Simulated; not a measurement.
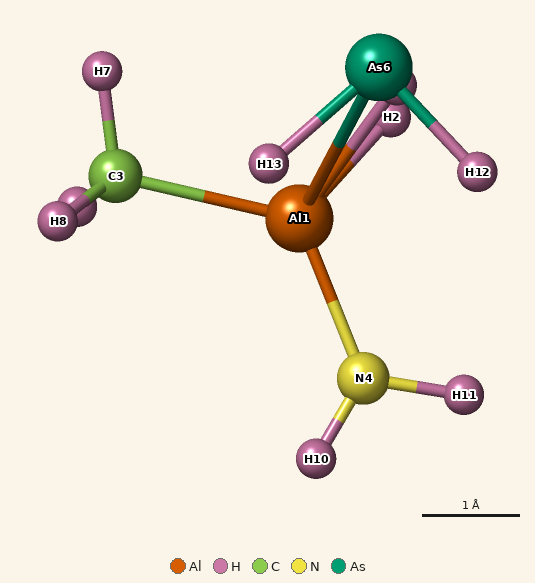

*The input geometry (ball-and-stick view, seen at a tilt; atoms are numbered from 1 in the order of the input). Sticks mark near contacts.*

Bond lengths as drawn: Al–As 2.91 Å, Al–C 1.96 Å, Al–H 1.58 to 1.85 Å, Al–N 1.79 Å, As–H 1.51 to 1.62 Å, C–H 1.09 to 1.10 Å and H–N 0.98 to 1.06 Å.

# Run report: CH₉AlAsN, geometry relaxation (part 1 of 3)

The run: geometry relaxation of CH₉AlAsN. Method and program: RKS PBE0-D4/def2-TZVP.

The geometry is a transition state displaced along its imaginary mode. The reaction was set up to form Al1–As6 and H2–H5 and to break Al1–H2 and H5–As6 (atoms counted from 1 in the order of the input); sticks are drawn by distance alone. Figures and captions count atoms from 1; the log counts them from 0 in places.

### Input
```yaml
crystal:
  periodic: [false, false, false]
  atoms:
    - {symbol: Al, position_ang: [-0.402932, 0.438964, 0.176197]}
    - {symbol: H, position_ang: [-1.694539, 0.689261, -0.707026]}
    - {symbol: C, position_ang: [1.194029, 1.426735, -0.372470]}
    - {symbol: N, position_ang: [-0.712988, -0.160754, 1.836596]}
    - {symbol: H, position_ang: [-1.107334, -0.546988, -1.225806]}
    - {symbol: As, position_ang: [-0.203004, -1.829561, -1.638596]}
    - {symbol: H, position_ang: [1.216876, 1.537619, -1.461602]}
    - {symbol: H, position_ang: [2.146817, 0.999487, -0.050299]}
    - {symbol: H, position_ang: [1.116099, 2.435931, 0.052677]}
    - {symbol: H, position_ang: [-0.119902, -0.119057, 2.611550]}
    - {symbol: H, position_ang: [-1.608992, -0.670448, 2.070853]}
    - {symbol: H, position_ang: [-0.855953, -2.618134, -0.535397]}
    - {symbol: H, position_ang: [1.031823, -1.583155, -0.756679]}
basis:
  gaussian: {orbitals: def2-TZVP}
hamiltonian: {xc: pbe0, dispersion: d4}
relax: {f_tol: 0.005, max_steps: 200}
```

Run as:
```bash
dft run in.yaml --threads 8 --pin off --events-out ev --progress --plain --max-ram 19148MiB
```

### The program's output
```
Functional definition: PBE0
  name "PBE0"
  cite "Adamo & Barone, J. Chem. Phys. 110, 6158 (1999) doi:10.1063/1.478522"
  cite "Perdew, Burke & Ernzerhof, Phys. Rev. Lett. 77, 3865 (1996) doi:10.1103/PhysRevLett.77.3865"
  parent pbe
  parameter a = 0.25
  parameter kappa = 0.804
  parameter beta = 0.06672455060314922
  exchange = (1 - a)*pbe_x(kappa = kappa, mu = beta*pi^2/3) + a*exact_x
  correlation = pbe_c(beta = beta)
1433 factors; their error is unknown
mean field evaluation 1: about -70086.6400 eV, gradient 7.9e1 eV
mean field evaluation 2: about -70067.7664 eV, gradient 1.1e2 eV
mean field evaluation 4: about -70099.1548 eV, gradient 8.5e0 eV
mean field evaluation 8: about -70099.3169 eV, gradient 1.3e-1 eV
mean field evaluation 16: about -70099.5741 eV, gradient 3.4e-4 eV
mean field -70099.57410448 eV, -2576.1118331419 hartree, gradient 4.8e-5 eV, S^2 0.000000; 0 other end points of the search recorded, 0 dependent functions left out
the calculation of the forces begins
reference -70099.57414014 eV, -2576.1118344523 hartree; 34, 34 occupied and 167, 167 virtual orbitals, 1433 factors
relax step   1: F+E_penalty+E_count = -70099.80885791 eV  Δ(F+E_penalty+E_count) = +0.000e0 eV  max|allowed force component| = 2.512e0 eV/Å  Δτ_max = 0.0000 Å  (29 SCF iters, accepted)
these checks for a lower state are left out or cut short: starts, cluster_reference, orbital_swaps, neighbouring_geometries, increment
1433 factors; their error is unknown
mean field -70099.93149930 eV, -2576.1249671591 hartree, gradient 9.8e-6 eV, S^2 0.000000; 0 other end points of the search recorded, 0 dependent functions left out
[... from here on the field's lines of each further geometry are left out, up to the last ...]
relax step   2: F+E_penalty+E_count = -70100.16059728 eV  Δ(F+E_penalty+E_count) = -3.517e-1 eV  max|allowed force component| = 7.926e-1 eV/Å  Δτ_max = 0.1950 Å  (31 SCF iters, accepted)
relax step   3: F+E_penalty+E_count = -70100.33499526 eV  Δ(F+E_penalty+E_count) = -1.744e-1 eV  max|allowed force component| = 9.039e-1 eV/Å  Δτ_max = 0.1934 Å  (30 SCF iters, accepted)
relax step   4: F+E_penalty+E_count = -70100.38370949 eV  Δ(F+E_penalty+E_count) = -4.871e-2 eV  max|allowed force component| = 8.433e-1 eV/Å  Δτ_max = 0.1976 Å  (30 SCF iters, accepted)
relax step   5: F+E_penalty+E_count = -70100.37062869 eV  Δ(F+E_penalty+E_count) = +1.308e-2 eV  max|allowed force component| = 8.176e-1 eV/Å  Δτ_max = 0.2000 Å  (29 SCF iters, rejected (line search))
relax step   6: F+E_penalty+E_count = -70100.41245001 eV  Δ(F+E_penalty+E_count) = -2.874e-2 eV  max|allowed force component| = 9.057e-2 eV/Å  Δτ_max = 0.1000 Å  (31 SCF iters, accepted)
relax step   7: F+E_penalty+E_count = -70100.40560563 eV  Δ(F+E_penalty+E_count) = +6.844e-3 eV  max|allowed force component| = 1.905e-1 eV/Å  Δτ_max = 0.1000 Å  (30 SCF iters, rejected (line search))
relax step   8: F+E_penalty+E_count = -70100.41527877 eV  Δ(F+E_penalty+E_count) = -2.829e-3 eV  max|allowed force component| = 1.907e-2 eV/Å  Δτ_max = 0.0487 Å  (30 SCF iters, accepted)
relax step   9: F+E_penalty+E_count = -70100.41565359 eV  Δ(F+E_penalty+E_count) = -3.748e-4 eV  max|allowed force component| = 4.661e-2 eV/Å  Δτ_max = 0.0486 Å  (30 SCF iters, accepted)
relax step  10: F+E_penalty+E_count = -70100.41693220 eV  Δ(F+E_penalty+E_count) = -1.279e-3 eV  max|allowed force component| = 4.052e-2 eV/Å  Δτ_max = 0.0750 Å  (30 SCF iters, accepted)
relax step  11: F+E_penalty+E_count = -70100.41739107 eV  Δ(F+E_penalty+E_count) = -4.589e-4 eV  max|allowed force component| = 7.021e-2 eV/Å  Δτ_max = 0.0467 Å  (30 SCF iters, accepted)
relax step  12: F+E_penalty+E_count = -70100.41766105 eV  Δ(F+E_penalty+E_count) = -2.700e-4 eV  max|allowed force component| = 3.118e-2 eV/Å  Δτ_max = 0.0142 Å  (31 SCF iters, accepted)
relax step  13: F+E_penalty+E_count = -70100.41786162 eV  Δ(F+E_penalty+E_count) = -2.006e-4 eV  max|allowed force component| = 1.779e-2 eV/Å  Δτ_max = 0.0243 Å  (31 SCF iters, accepted)
relax step  14: F+E_penalty+E_count = -70100.41809124 eV  Δ(F+E_penalty+E_count) = -2.296e-4 eV  max|allowed force component| = 1.361e-2 eV/Å  Δτ_max = 0.0338 Å  (30 SCF iters, accepted)
relax step  15: F+E_penalty+E_count = -70100.41809668 eV  Δ(F+E_penalty+E_count) = -5.444e-6 eV  max|allowed force component| = 9.343e-2 eV/Å  Δτ_max = 0.0984 Å  (30 SCF iters, accepted)
relax step  16: F+E_penalty+E_count = -70100.41842019 eV  Δ(F+E_penalty+E_count) = -3.235e-4 eV  max|allowed force component| = 3.710e-2 eV/Å  Δτ_max = 0.0249 Å  (31 SCF iters, accepted)
relax step  17: F+E_penalty+E_count = -70100.41853670 eV  Δ(F+E_penalty+E_count) = -1.165e-4 eV  max|allowed force component| = 9.509e-3 eV/Å  Δτ_max = 0.0129 Å  (32 SCF iters, accepted)
relax step  18: F+E_penalty+E_count = -70100.41873502 eV  Δ(F+E_penalty+E_count) = -1.983e-4 eV  max|allowed force component| = 6.889e-3 eV/Å  Δτ_max = 0.0367 Å  (30 SCF iters, accepted)
relax step  19: F+E_penalty+E_count = -70100.41478646 eV  Δ(F+E_penalty+E_count) = +3.949e-3 eV  max|allowed force component| = 3.384e-1 eV/Å  Δτ_max = 0.1950 Å  (29 SCF iters, rejected (line search))
relax step  20: F+E_penalty+E_count = -70100.41875803 eV  Δ(F+E_penalty+E_count) = -2.301e-5 eV  max|allowed force component| = 4.476e-3 eV/Å  Δτ_max = 0.0052 Å  (32 SCF iters, accepted)
relax step  21: F+E_penalty+E_count = -70100.41909474 eV  Δ(F+E_penalty+E_count) = -3.367e-4 eV  max|allowed force component| = 9.043e-2 eV/Å  Δτ_max = 0.0976 Å  (28 SCF iters, accepted)
relax step  22: F+E_penalty+E_count = -70100.41934435 eV  Δ(F+E_penalty+E_count) = -2.496e-4 eV  max|allowed force component| = 5.365e-2 eV/Å  Δτ_max = 0.0326 Å  (31 SCF iters, accepted)
relax step  23: F+E_penalty+E_count = -70100.41981595 eV  Δ(F+E_penalty+E_count) = -4.716e-4 eV  max|allowed force component| = 5.488e-2 eV/Å  Δτ_max = 0.0668 Å  (30 SCF iters, accepted)
relax step  24: F+E_penalty+E_count = -70100.41976866 eV  Δ(F+E_penalty+E_count) = +4.730e-5 eV  max|allowed force component| = 1.432e-1 eV/Å  Δτ_max = 0.1186 Å  (29 SCF iters, rejected (line search))
relax step  25: F+E_penalty+E_count = -70100.42038028 eV  Δ(F+E_penalty+E_count) = -5.643e-4 eV  max|allowed force component| = 3.208e-2 eV/Å  Δτ_max = 0.0578 Å  (30 SCF iters, accepted)
relax step  26: F+E_penalty+E_count = -70100.42085057 eV  Δ(F+E_penalty+E_count) = -4.703e-4 eV  max|allowed force component| = 1.068e-1 eV/Å  Δτ_max = 0.0978 Å  (29 SCF iters, accepted)
relax step  27: F+E_penalty+E_count = -70100.42115568 eV  Δ(F+E_penalty+E_count) = -3.051e-4 eV  max|allowed force component| = 7.553e-2 eV/Å  Δτ_max = 0.0329 Å  (31 SCF iters, accepted)
relax step  28: F+E_penalty+E_count = -70100.42195775 eV  Δ(F+E_penalty+E_count) = -8.021e-4 eV  max|allowed force component| = 4.488e-2 eV/Å  Δτ_max = 0.0505 Å  (30 SCF iters, accepted)
relax step  29: F+E_penalty+E_count = -70100.42267938 eV  Δ(F+E_penalty+E_count) = -7.216e-4 eV  max|allowed force component| = 1.142e-1 eV/Å  Δτ_max = 0.1413 Å  (29 SCF iters, accepted)
relax step  30: F+E_penalty+E_count = -70100.42331136 eV  Δ(F+E_penalty+E_count) = -6.320e-4 eV  max|allowed force component| = 9.593e-2 eV/Å  Δτ_max = 0.0209 Å  (31 SCF iters, accepted)
relax step  31: F+E_penalty+E_count = -70100.42391479 eV  Δ(F+E_penalty+E_count) = -6.034e-4 eV  max|allowed force component| = 4.569e-2 eV/Å  Δτ_max = 0.0947 Å  (30 SCF iters, accepted)
relax step  32: F+E_penalty+E_count = -70100.42482117 eV  Δ(F+E_penalty+E_count) = -9.064e-4 eV  max|allowed force component| = 4.514e-2 eV/Å  Δτ_max = 0.0737 Å  (30 SCF iters, accepted)
relax step  33: F+E_penalty+E_count = -70100.42521430 eV  Δ(F+E_penalty+E_count) = -3.931e-4 eV  max|allowed force component| = 1.106e-1 eV/Å  Δτ_max = 0.1012 Å  (30 SCF iters, accepted)
relax step  34: F+E_penalty+E_count = -70100.42571693 eV  Δ(F+E_penalty+E_count) = -5.026e-4 eV  max|allowed force component| = 4.845e-2 eV/Å  Δτ_max = 0.0104 Å  (32 SCF iters, accepted)
relax step  35: F+E_penalty+E_count = -70100.42600172 eV  Δ(F+E_penalty+E_count) = -2.848e-4 eV  max|allowed force component| = 1.065e-2 eV/Å  Δτ_max = 0.0170 Å  (31 SCF iters, accepted)
relax step  36: F+E_penalty+E_count = -70100.42541722 eV  Δ(F+E_penalty+E_count) = +5.845e-4 eV  max|allowed force component| = 7.246e-2 eV/Å  Δτ_max = 0.0088 Å  (32 SCF iters, rejected (line search))
relax step  37: F+E_penalty+E_count = -70100.42603758 eV  Δ(F+E_penalty+E_count) = -3.586e-5 eV  max|allowed force component| = 4.194e-3 eV/Å  Δτ_max = 0.0043 Å  (32 SCF iters, accepted)
relax step  38: F+E_penalty+E_count = -70100.42613197 eV  Δ(F+E_penalty+E_count) = -9.439e-5 eV  max|allowed force component| = 8.618e-3 eV/Å  Δτ_max = 0.0278 Å  (31 SCF iters, accepted)
relax step  39: F+E_penalty+E_count = -70100.42616368 eV  Δ(F+E_penalty+E_count) = -3.171e-5 eV  max|allowed force component| = 4.187e-3 eV/Å  Δτ_max = 0.0106 Å  (32 SCF iters, accepted)
the calculation of the forces begins
reference -70100.21039097 eV, -2576.1352162388 hartree; 34, 34 occupied and 167, 167 virtual orbitals, 1433 factors
relax step  40: F+E_penalty+E_count = -70100.42619916 eV  Δ(F+E_penalty+E_count) = -3.548e-5 eV  max|allowed force component| = 2.869e-3 eV/Å  Δτ_max = 0.0120 Å  (32 SCF iters, accepted)
```

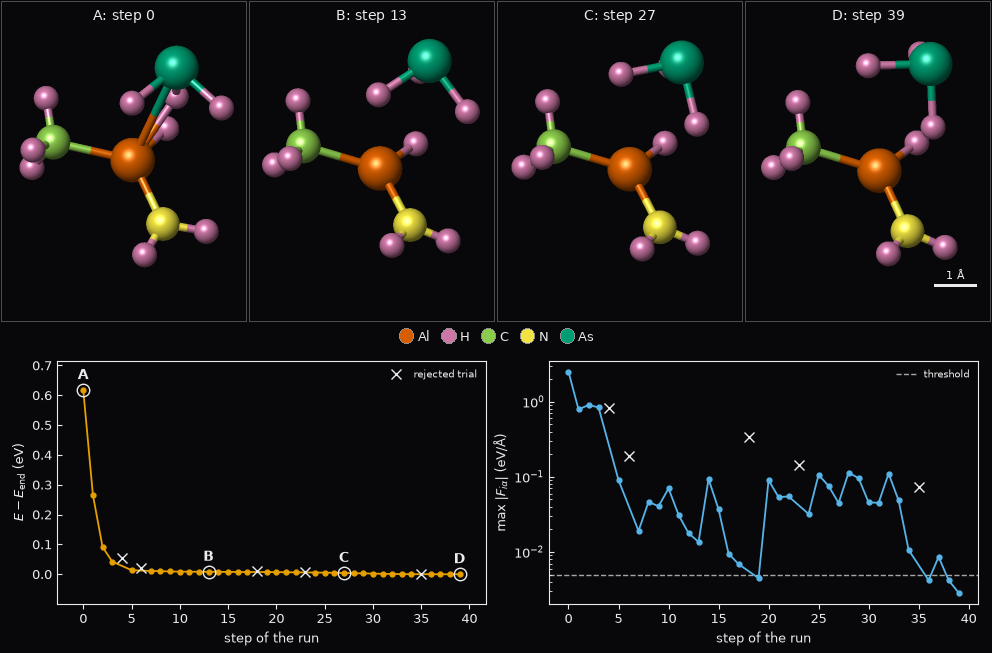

*Frames of the relaxation (ball-and-stick view, seen at a tilt) above the curves, on which the letters mark them (the first geometry is step 0 here and step 1 in the log).*

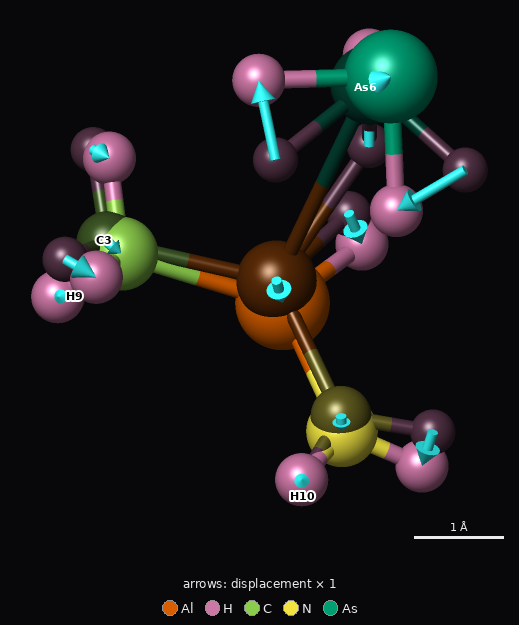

*Start (faint) and end (solid) with the displacements as teal arrows, at true length (ball-and-stick view, seen at a tilt). The two geometries are laid on each other by the best rigid fit.*

The largest move after the best rigid fit is that of H5, 1.08 Å. By element the largest moves are H 1.08 Å, As 0.44 Å, Al 0.40 Å, N 0.21 Å, C 0.20 Å. Distances before and after: Al1–H5 1.853 → 3.062 Å, Al1–As6 2.912 → 3.613 Å, H5–As6 1.623 → 1.522 Å, N4–H11 1.057 → 1.007 Å. Among the angles that change: H2–Al1–C3 115.4° → 124.3°, H5–As6–H13 100.1° → 92.2°, C3–Al1–N4 124.7° → 119.4°. Over 39 geometry steps the energy falls by 0.617 eV. Largest force component: 2.5 eV/Å at the start, 0.0029 eV/Å at the end. The line search rejected the trial steps at points 4, 6, 18, 23, 35 (counted from 0) and went back. (Atoms are counted from 1 in the order of the input.)

```
1433 factors; their error is unknown
mean field -70100.21035370 eV, -2576.1352148695 hartree, gradient 2.5e-5 eV, S^2 0.000000; 1 other end points of the search recorded, 0 dependent functions left out
the calculation of the forces begins
reference -70100.21039097 eV, -2576.1352162388 hartree; 34, 34 occupied and 167, 167 virtual orbitals, 1433 factors
Total energy: -70100.42623643 eV, -2576.1431484131 hartree
Atom 0 at    -0.654156     0.692612     0.363948 Å, force     0.002029     0.000438     0.002303 eV/Å
Atom 1 at    -2.006958     0.921593    -0.436926 Å, force    -0.000453     0.000240     0.000053 eV/Å
Atom 2 at     1.093919     1.328642    -0.226160 Å, force    -0.001779    -0.000494    -0.002869 eV/Å
Atom 3 at    -0.819435    -0.031613     1.976294 Å, force    -0.000366    -0.000170    -0.000900 eV/Å
Atom 4 at    -0.834680    -1.015746    -2.170227 Å, force    -0.000979     0.001874    -0.002147 eV/Å
Atom 5 at    -0.164928    -2.275018    -1.638693 Å, force     0.002215     0.000623    -0.000185 eV/Å
Atom 6 at     1.194631     1.292476    -1.314201 Å, force     0.000227    -0.000331     0.000264 eV/Å
Atom 7 at     1.911670     0.745259     0.206314 Å, force     0.000365    -0.000233    -0.000224 eV/Å
Atom 8 at     1.246243     2.371020     0.074642 Å, force    -0.000517     0.000087     0.001033 eV/Å
Atom 9 at    -0.061753    -0.217048     2.613315 Å, force    -0.000363     0.000059    -0.001142 eV/Å
Atom 10 at    -1.692838    -0.325606     2.382491 Å, force     0.000551    -0.000040     0.000388 eV/Å
Atom 11 at    -0.418982    -1.868188    -0.187568 Å, force    -0.001381    -0.001023     0.002339 eV/Å
Atom 12 at     1.207265    -1.618482    -1.643232 Å, force     0.000452    -0.001030     0.001087 eV/Å
Dipole moment:     0.133435    -0.129844     0.128146 e Å
```

### Trajectory as extended XYZ (Å, eV, eV/Å), 40 frames, from step=1 to step=40
```
13
Properties=species:S:1:pos:R:3:forces:R:3 step=1 energy=-70099.80886
Al   -0.4029    0.4390    0.1762    0.2144   0.4691   0.8628
H    -1.6945    0.6893   -0.7070   -0.5403   0.4871   0.0998
C     1.1940    1.4267   -0.3725   -0.1348  -0.0075   0.0589
N    -0.7130   -0.1608    1.8366   -2.5122  -0.9065  -1.2353
H    -1.1073   -0.5470   -1.2258    0.5548  -0.6514  -0.3904
As   -0.2030   -1.8296   -1.6386    0.1553  -0.2338  -0.2828
H     1.2169    1.5376   -1.4616    0.0365   0.0006   0.0366
H     2.1468    0.9995   -0.0503   -0.0337  -0.0060   0.0093
H     1.1161    2.4359    0.0527    0.0853  -0.0534  -0.0585
H    -0.1199   -0.1191    2.6115    0.9013  -0.0416   1.1511
H    -1.6090   -0.6704    2.0709    1.6952   0.9955  -0.3088
H    -0.8560   -2.6181   -0.5354   -0.1391  -0.2511   0.1663
H     1.0318   -1.5832   -0.7567   -0.2827   0.1989  -0.1090
13
Properties=species:S:1:pos:R:3:forces:R:3 step=2 energy=-70100.16060
Al   -0.4494    0.5229    0.2005   -0.1743   0.4420   0.4060
H    -1.7888    0.8416   -0.6302   -0.0345   0.0999   0.1462
C     1.1818    1.4407   -0.3645   -0.0118  -0.0744   0.0697
N    -0.7225   -0.1617    1.8282   -0.6280  -0.2022  -0.3950
H    -0.9862   -0.6317   -1.2670    0.2911  -0.7926  -0.5474
As   -0.1722   -1.9468   -1.6797   -0.0866   0.4684   0.2575
H     1.2155    1.5361   -1.4546   -0.0084  -0.0007   0.0272
H     2.1209    0.9852   -0.0384   -0.0378   0.0098   0.0256
H     1.1457    2.4572    0.0443    0.0716   0.0026  -0.0313
H    -0.0983   -0.1544    2.6090    0.2234  -0.0925   0.1853
H    -1.5978   -0.6263    2.0718    0.5105   0.3240  -0.0457
H    -0.8537   -2.6946   -0.5484    0.0026  -0.1008   0.0328
H     1.0049   -1.5682   -0.7711   -0.1177  -0.0836  -0.1309
13
Properties=species:S:1:pos:R:3:forces:R:3 step=3 energy=-70100.33499
Al   -0.5280    0.6503    0.2278   -0.0672   0.1369   0.2609
H    -1.8862    0.9913   -0.5560    0.0848  -0.0235   0.1059
C     1.1609    1.4597   -0.3458   -0.0104  -0.0021   0.0360
N    -0.7310   -0.1492    1.8123    0.9039   0.2016   0.1728
H    -0.9149   -0.7530   -1.3715   -0.1470   0.1427  -0.1149
As   -0.1339   -2.0199   -1.6866    0.1857  -0.2936   0.0941
H     1.2101    1.5247   -1.4378   -0.0130   0.0084   0.0223
H     2.0737    0.9608   -0.0037   -0.1106   0.0068   0.0353
H     1.1892    2.4904    0.0319    0.0514  -0.0461  -0.0404
H    -0.0289   -0.2700    2.5496   -0.5517   0.0442  -0.6557
H    -1.6073   -0.5362    2.0939   -0.3414  -0.1422   0.2286
H    -0.8219   -2.7463   -0.5361    0.0350  -0.0003  -0.0743
H     1.0182   -1.6026   -0.7781   -0.0194  -0.0327  -0.0705
13
Properties=species:S:1:pos:R:3:forces:R:3 step=4 energy=-70100.38371
Al   -0.5786    0.7620    0.2796    0.0877  -0.0114   0.1641
H    -1.9343    1.1042   -0.4850    0.0001  -0.0253   0.0501
C     1.1350    1.4953   -0.3199    0.0067   0.0039   0.0115
N    -0.7441   -0.0833    1.8402    0.5003  -0.1754   0.3957
H    -0.8761   -0.8443   -1.4569    0.1016  -0.1540  -0.0674
As   -0.0855   -2.1371   -1.7410   -0.0874   0.1258   0.0181
H     1.1831    1.5360   -1.4132   -0.0040   0.0045   0.0263
H     2.0170    0.9483    0.0302   -0.0910   0.0300   0.0210
H     1.2280    2.5308    0.0370    0.0161  -0.1012  -0.0341
H     0.0149   -0.3642    2.4790   -0.8433   0.2719  -0.6375
H    -1.6496   -0.3703    2.1926    0.3127   0.0023   0.0364
H    -0.7789   -2.8608   -0.5979    0.0012   0.0074   0.0095
H     1.0690   -1.7167   -0.8446   -0.0007   0.0214   0.0063
```

Cost: the PBE0-D4/def2-TZVP run behind this (13 atoms in its input) took 74 s (wall time) on 8 threads of AMD EPYC 7B13. The host was shared, so the time is rough. The program was a development build.
